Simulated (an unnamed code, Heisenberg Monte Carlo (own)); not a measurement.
## From J_ij to an ordering temperature, by hand: KCrF3

Given the computed couplings of KCrF3, work out by hand what they imply, and check the program's own numbers.

Main program and level: unnamed code; PBEsol with U = 3.5 eV on Cr d; plane-wave spin-polarised DFT, collinear, PAW, exchange couplings from one run's states; PAW set soft_1.

In doubt: couplings from runs with rigid moments are approximate, which bears on exchange couplings and what follows from them.

**1. The starting structure**

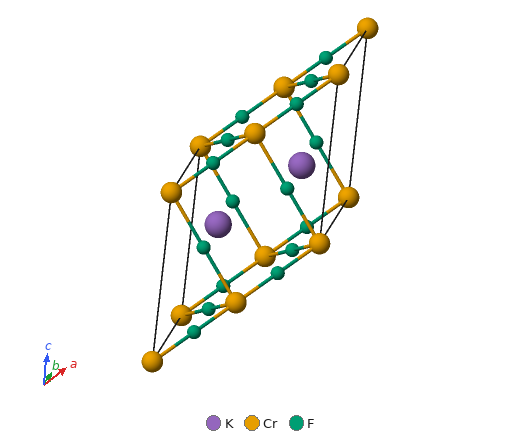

Start, viewed slightly off an axis; potassium purple, chromium orange, fluorine teal. Some periodic images of atoms are drawn too.

**2. Given**

The input, input.yaml:

```yaml
crystal:
  lattice:
    - [8.18722, 0.0, 0.0]
    - [4.09361, 4.09361, 0.0]
    - [4.09361, 0.0, 4.600637]
  atoms:
    - { symbol: K, position: [0.75, 0.5, 0.5] }
    - { symbol: K, position: [0.25, 0.5, 0.5] }
    - { symbol: Cr, position: [0.0, 0.0, 0.0], spin: 3.2 }
    - { symbol: Cr, position: [0.5, 0.0, 0.0], spin: -3.2 }
    - { symbol: F, position: [0.75, 0.0, 0.5] }
    - { symbol: F, position: [0.25, 0.0, 0.5] }
    - { symbol: F, position: [0.75, 0.5, 0.0] }
    - { symbol: F, position: [0.25, 0.5, 0.0] }
    - { symbol: F, position: [0.25, 0.0, 0.0] }
    - { symbol: F, position: [0.75, 0.0, 0.0] }
magnetization:
  spin_polarized: true
kpoints:
  mp_grid: { grid: [7, 7, 7] }
  band_path:
    path:
      - [0.0, 0.0, 0.0]
      - [1.0, 0.5, 0.5]
      - [1.0, 0.5, 0.75]
      - [0.5, 0.0, 0.5]
      - [0.0, 0.0, 0.0]
      - [0.0, 0.0, 0.5]
      - [0.3020675489, 0.0, 0.6510337745]
    npoints: 11
hamiltonian:
  xc: pbesol
  hubbard:
    sites: [{ species: Cr, l: d, u_eff: 3.5, starting_ns: occupation_matrices }]
    projectors: ortho-atomic
  pseudopotentials: { kind: paw, paw: { folder: soft_1 }, xc_functional: pbe }
scf:
  occupations: { method: fermi_dirac, width: 0.05 }
  lower_state_search: "off"
output:
  write_bands: true
  eigenstates:
    nscf_kmesh: { grid: [7, 7, 7] }
    top_band: c88
    exchange_couplings: { magnetic: [{ species: Cr }] }
checkpoint:
  read: ground.run
```

Command:

```
$ dft run input.yaml --threads 4 --pin off --max-ram 8192MiB --backend cpu --events-out ev --progress --plain --runs-dir out
```

Numbers of over 12 decimals in the logs are rounded to 6 here.

The log of the run:

```text
[...]
k-point 0 ↑: bands = [... 40 lower, 3.8119, 4.1874, 4.1874, 5.5336, 7.9190, 8.3212, 10.3645, 10.7409, ... 10 higher]
  k-point 1 ↑: bands = [... 40 lower, 3.8093, 4.2169, 4.2169, 5.5502, 7.9210, 8.5810, 10.3696, 10.7381, ... 10 higher]
  k-point 2 ↑: bands = [... 40 lower, 3.8050, 4.2778, 4.2778, 5.4855, 7.9253, 9.3015, 10.3798, 10.7598, ... 10 higher]
  k-point 39 ↓: bands = [... 40 lower, 3.9260, 4.2709, 4.3000, 5.4777, 8.2228, 10.3033, 10.3555, 10.5468, ... 10 higher]
Occupation matrices written to <dir>
[key lines of the parts left out:]
SCF converged after 18 iterations
Magnetization: 0.0000 μB (44.0000 up, 44.0000 down)
Free energy (F): -14538.202268 eV
Fermi energy:    6.789575 eV
```

Elapsed: 11 min, on 4 threads of Arm Neoverse V1, shared host; peak memory 2.7 GiB.

This run about the antiferromagnetic state, at constrained moments, gave the couplings below. The convention is E = −Σ J_ij e_i·e_j over ordered pairs of unit vectors, so every pair counts twice and J > 0 favours parallel moments. The Cr atoms that carry the moments see the same couplings, so one of them stands for all; s is +1 for neighbours whose moment is parallel in this state and −1 for opposed ones.

| distance (Å) | neighbours z | s | J (meV) |
| --- | --- | --- | --- |
| 4.09 | 4 | -1 | -0.25 |
| 4.60 | 2 | -1 | -2.29 |
| 5.79 | 4 | +1 | 0.00182 |
| 6.16 | 8 | +1 | 0.0367 |
| 7.39 | 8 | -1 | -0.00166 |
| 8.19 | 4 | +1 | 0.0383 |

Shells beyond 8.19 Å are left out: from this cut on the running sum stays, over the next shells, within 2.5 % of the sum out to 10.9 Å, so closeness to the program's value is partly built in; the exercise shows the formula.

**3. The molecular field**

Replace the neighbours of one spin by their thermal mean, ⟨e_j⟩ = s_j m ẑ. Since each pair enters the energy twice, the spin feels E = −h e_z with h = 2 J₀ m and J₀ = Σ z s J. A classical unit vector in this field has m = L(h/k_BT), and the Langevin function starts as L(x) ≈ x/3. A solution with m ≠ 0 first appears where 2 J₀/(3 k_BT) = 1.

| distance (Å) | z × s × J | term (meV) | running J₀ (meV) | 2 J₀/3k_B (K) |
| --- | --- | --- | --- | --- |
| 4.09 | 4 × (-1) × (-0.25) | 1 | 1 | 7.74 |
| 4.60 | 2 × (-1) × (-2.29) | 4.58 | 5.58 | 43.2 |
| 5.79 | 4 × (+1) × (0.00182) | 0.00728 | 5.59 | 43.2 |
| 6.16 | 8 × (+1) × (0.0367) | 0.294 | 5.88 | 45.5 |
| 7.39 | 8 × (-1) × (-0.00166) | 0.0133 | 5.89 | 45.6 |
| 8.19 | 4 × (+1) × (0.0383) | 0.153 | 6.05 | 46.8 |

With k_B = 0.08617 meV/K: T = 2 × 6.047 / (3 × 0.08617) = 46.8 K. The program, summing all shells, gives 47.2 K.

**4. Energies of other orders**

The energy of a collinear order is −Σ z s J a spin, with the signs s of that order. Summed by program over every pair out to 10.9 Å, against the free energies of self-consistent runs at a smearing of 0.05 eV (meV a magnetic atom, above «antiferro q=(1/2,1/2,1/2) +−»; q in fractions of the reciprocal vectors of the smallest cell):

| typed order | from the couplings | self-consistent | largest moment (μB) |
| --- | --- | --- | --- |
| antiferro q=(0,1/2,1/2) +− | 1.34 | 0.958 | 3.15 |
| antiferro q=(0,0,1/2) +− | 2.61 | 2.50 | 3.16 |
| antiferro q=(0,1/2,0) +− | 10.5 | 8.40 | 3.16 |
| ferro + | 11.2 | 8.89 | 3.16 |

**5. What came out**

| Quantity | Value |
| --- | --- |
| J₀ from the table | 6.05 meV |
| mean-field temperature by hand | 46.8 K |
| mean-field temperature of the program | 47.2 K |

The table gives J₀ = 6.05 meV and a mean-field temperature of 46.8 K, 0.79 % from the program's value. Summed by distance, the neighbours at 4.60 Å support the order most, with 4.58 meV. The couplings miss the energies of the other orders by up to 40 %; leaving out the last 1 Å of pairs moves the sums by up to 0.0112 meV. Fluctuations lower the estimate: 25.1 K by Tyablikov, 25.4 K by Monte Carlo (own code), smoothed heat-capacity peak and 28.7 K by its susceptibility peak, against 47.2 K in mean field.

**Limits.** In sibling runs with other settings (the kind of rotation, the Hubbard U and strain; 12 of 12 at rigid moments) the mean-field temperature, where this order stays the lowest by its couplings, runs from 37.4 to 133 K; it is not, or not firmly, in 3 (U = 1.75 eV on Cr d, isotropic strain +4 % and U = 0). This exercise is set only for crystals whose listed pairs give the program's mean-field value within 4 %, so that agreement is no test of the method. Temperatures are for classical spins of fixed length. The cell is a computed entry of a database, at its computed volume; whether it is the phase that this substance takes at low temperature was not checked, so the results belong to this structure alone. The program's own search for lower states was off in the run that this rests on.

[Logs and program files are shortened in this print: banners, set-up blocks, solver, clock and traceback lines can be left out without a mark of their own.]

[Logs are printed without paths, hosts, clocks, repeated set-up lines and the standing remarks that a program may print on its own settings, such as how far it seeks lower states.]

[Hosts, paths, dates, database ids (printed as entryN), source tags and the programs' standing remarks are cut or masked in the printed files.]

[Where a cell is said to come from a database of computed structures, the database is the Materials Project.]
